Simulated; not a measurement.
# LiPd(001): what the surface adds to the bands

A film of LiPd (space group P6̄m2) with (001) faces that both end in Pd, which leaves the slab with another make-up than the crystal, 7 atomic planes thick (a = 2.767 Å in the plane). Dots are coloured by the share of each state in the outer layers of the two faces and the vacuum beyond; lines join the levels by number. Taken from an LDA calculation by the program (a plane-wave cutoff of 420 eV and 18 × 18 × 1 k-points). Zero is the Fermi level.

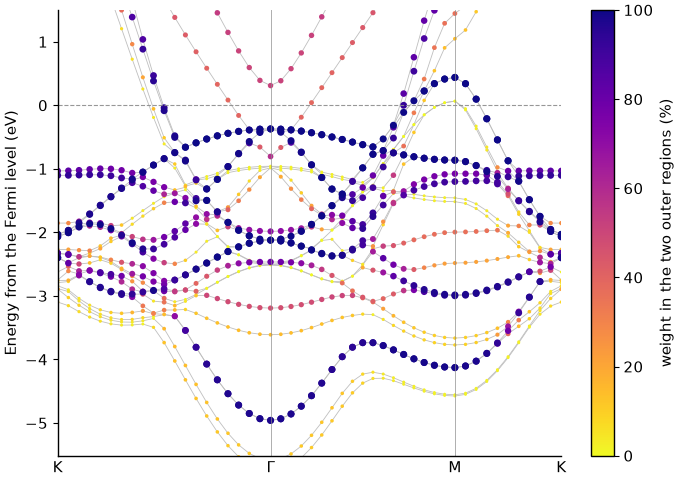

The most surface-bound level at the labelled points is the one at −2.12 eV at Γ, with 100 % of its weight in the two outer regions.

```
point  energy (eV)  weight in the two outer regions (%)  weight in the middle region (%)
    Γ        −2.12                                  100                                0
    M         0.44                                  100                                0
    Γ        −0.37                                  100                                0
```

That is how surface states and resonances show up in a slab. With only 7 planes, though, a film level with a node in the middle can look much the same. For comparison, half of all levels shown have more than 52 % of their weight in the outer regions and more than 46 % in the middle one. In a film of 7 planes other surface states can reach the middle too and so miss this list.

Whether LiPd takes this crystal structure at room conditions isn't tested here. Spin–orbit coupling is left out.

Cost of the run (SCF, states at listed k-points, fields at the nuclei and DOS, LDA, Li3Pd4, 7 atoms, k-mesh 18×18×1, cutoff 420 eV): 34 s of wall time on 2 threads of Arm Neoverse V2, shared host.
